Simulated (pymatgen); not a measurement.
# Two forms of Na₂TiO₃ told apart by their powder lines

Na₂TiO₃ is shown here in two structures: orthorhombic Immm with a = 3.028 Å, b = 4.253 Å and c = 10.252 Å, and monoclinic C2/c with a = 5.305 Å, b = 9.194 Å, c = 10.843 Å and β = 99.6°; both cells were computed by DFT. Both are simulations from the crystal structure: Cu Kα radiation (1.5418 Å), from 0° to 35°, kinematic theory, B factors of 0.7 to 1.2 Å². Lines under 2 % of the strongest are left out.

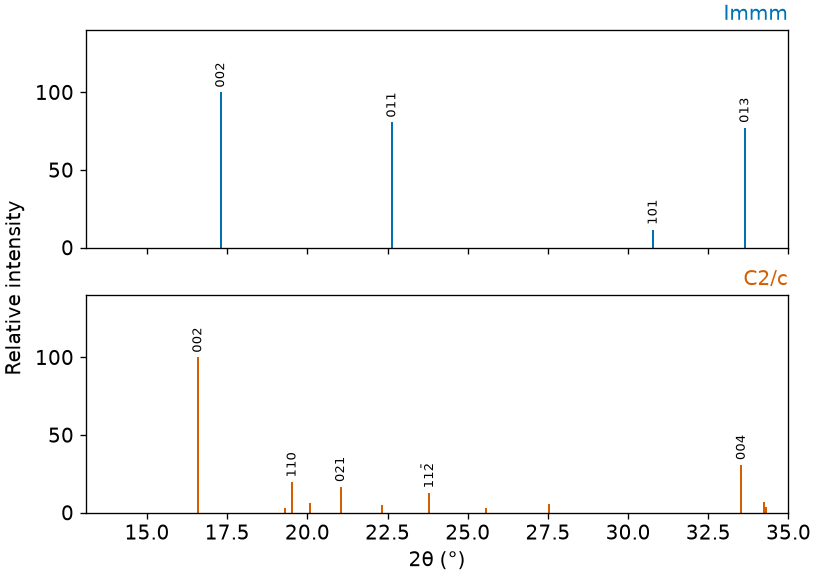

A line at 17.30° (100 %) points to Immm: C2/c has none within 0.6° of it. A line at 16.59° (100 %) points to C2/c: Immm has none within 0.6° of it. The Immm form takes 11.0 Å³ an atom, the C2/c form 10.9 Å³. The simulation doesn't tell which of the two is stable.

Measured cost of the runs behind these results (pymatgen, X-ray powder pattern, Na2TiO3): 2 runs, 1.7 s each, on 1 thread of Arm Neoverse V2, shared host.
